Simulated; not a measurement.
# Phonon dispersion of TaC by PBEsol and PBE

TaC (space group Fm3̄m, No. 225). Each set was computed at the lattice constants that its functional gives at zero pressure. Both runs share their settings: phonons by linear response on a 4 × 4 × 4 mesh of wavevectors (a plane-wave cutoff of 420 eV and 16 × 16 × 16 k-points).

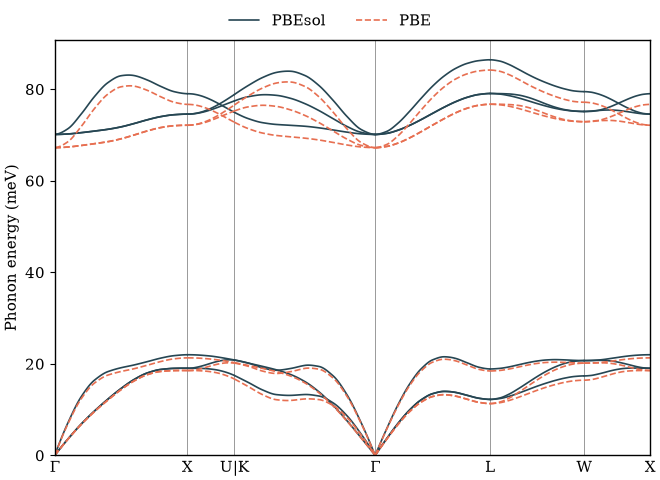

| functional | lattice constants | highest frequency on the path |
| --- | --- | --- |
| PBEsol | a = 4.440 Å | 86.4 meV |
| PBE | a = 4.475 Å | 84.2 meV |

The larger the cell, the lower the top of the spectrum: from PBEsol to PBE the volume grows by 2.4 % and the highest frequency falls by 2.6 %. At X the lowest branch lies at 19.0 meV (PBEsol) and 18.5 meV (PBE).

Measured cost of the runs behind these results (DFPT phonons, TaC, 2 atoms, k-mesh 16×16×16, cutoff 420 eV, q-mesh 4×4×4), on shared hosts:

| level | hardware | wall time |
| --- | --- | --- |
| PBEsol | 4 threads of Arm Neoverse V1 | 3.9 min |
| PBE | 4 threads of Arm Neoverse V2 | 3.7 min |
